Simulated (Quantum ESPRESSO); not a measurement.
Consider PbSe (Clausthalite), space group Fm-3m.

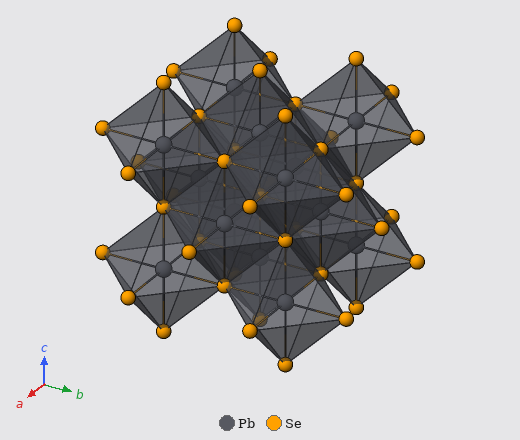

The structure (lead dark grey, selenium orange). Some periodic images of atoms are drawn too.

Symmetry: Fm-3m, No. 225, cubic system. Conventional cell: a = 6.217 Å, b = 6.217 Å, c = 6.217 Å, α = 90.00°, β = 90.00°, γ = 90.00°. Pb has 6 Se at 3.11 Å nearest. Nearest to Se lie 6 Pb at 3.11 Å. Farther neighbours and most contacts between anions are not listed.

```
Pb Se
1.0
    -3.10874    0.00000    3.10874
     0.00000    3.10874    3.10874
    -3.10874    3.10874    0.00000
Pb Se
1 1
Direct
  0.00000 0.00000 0.00000
  0.50000 0.50000 0.50000
```

Computed with Quantum ESPRESSO 7.5: DFT PBE, scalar-relativistic, plane waves, PseudoDojo norm-conserving pseudopotentials. Settings: cutoff 86 Ry, 12×12×12 k-mesh, fixed occupations, acoustic sum rule “simple”.

Degenerate modes summed, no LO-TO term.

**Question.** Give the infrared spectrum at this level of theory.

2 atoms give 3 optical modes at Γ; symmetry groups them and decides which can show, and 1 distinct line is stronger than 1 % of the strongest. The crystal has an inversion centre, so only odd (u) modes absorb infrared light. The strongest infrared line lies at 34 cm⁻¹ (T1u).

Infrared lines, with heights relative to the strongest:

```csv
position (cm⁻¹),lines merged,label,"IR intensity, relative"
34,3,T1u,100
```

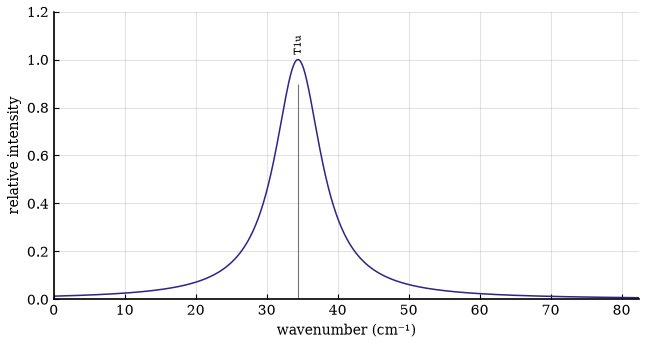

The infrared spectrum, broadened with Lorentzians of width 8 cm⁻¹; bars mark the lines.

Measured cost of this study's runs, whether or not they are used above (PBE, PbSe, 2 atoms, k-mesh 12×12×12, cutoff 86 Ry), on shared hosts:

| program | run | hardware | wall time |
| --- | --- | --- | --- |
| Quantum ESPRESSO's pw.x | SCF | 4 MPI ranks of Arm Neoverse V2 | 38 s |
| Quantum ESPRESSO's ph.x | phonons by linear response | 4 MPI ranks of Arm Neoverse V2 | 15 min |
| Quantum ESPRESSO's dynmat.x | zone-centre modes, IR and Raman | 1 thread of Arm Neoverse V2 | 0.47 s |

Each time is that of one step. Some steps read the files of earlier runs, which need not all be listed here.

[Host names and launcher messages were left out of these logs when they were recorded.]

[Logs are printed without paths, hosts, clocks, repeated set-up lines and the standing remarks that a program may print on its own settings, such as how far it seeks lower states.]

[Hosts, paths, dates, database ids (printed as entryN), source tags and the programs' standing remarks are cut or masked in the printed files.]
